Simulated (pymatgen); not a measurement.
# Ti₂MnO₄ with part of its Mn replaced by Cu

Ti₂MnO₄ (space group Fd3̄m, No. 227); a = 8.656 Å (computed by DFT). Kinematic patterns for neutrons of 1.494 Å, with 40 % of the Mn atoms replaced at random by Cu. Each pattern is scaled to its strongest line.

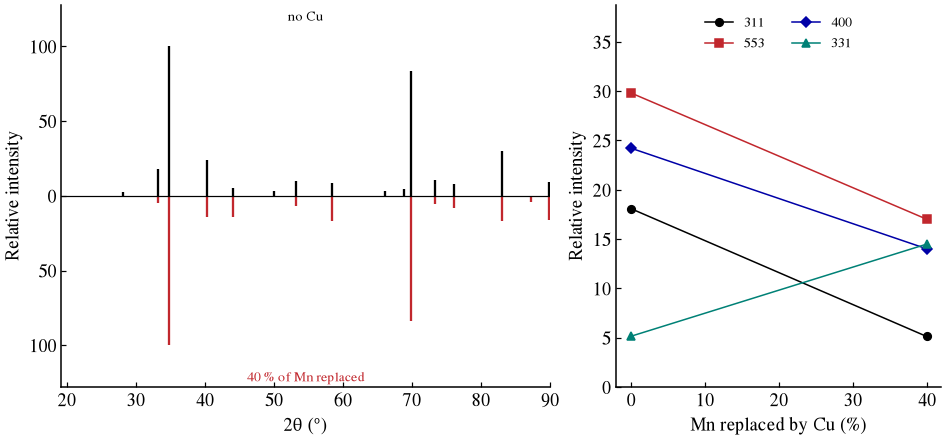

(311) at 33.26° changes most, from 18 % of the strongest line to 5 %. For neutrons Mn has a scattering length of −3.7 fm and Cu one of 7.7 fm, so the site's average goes to 0.8 fm. The cell was kept fixed, so the lines stay where they are; in a real solid solution the lattice constants would change too and shift them. The run says nothing on whether this crystal structure is the stable one.

Run times and hardware (pymatgen, neutron powder pattern, Ti2MnO4): 2 runs, 1.5 s each, on 1 thread of Arm Neoverse V2, shared host.
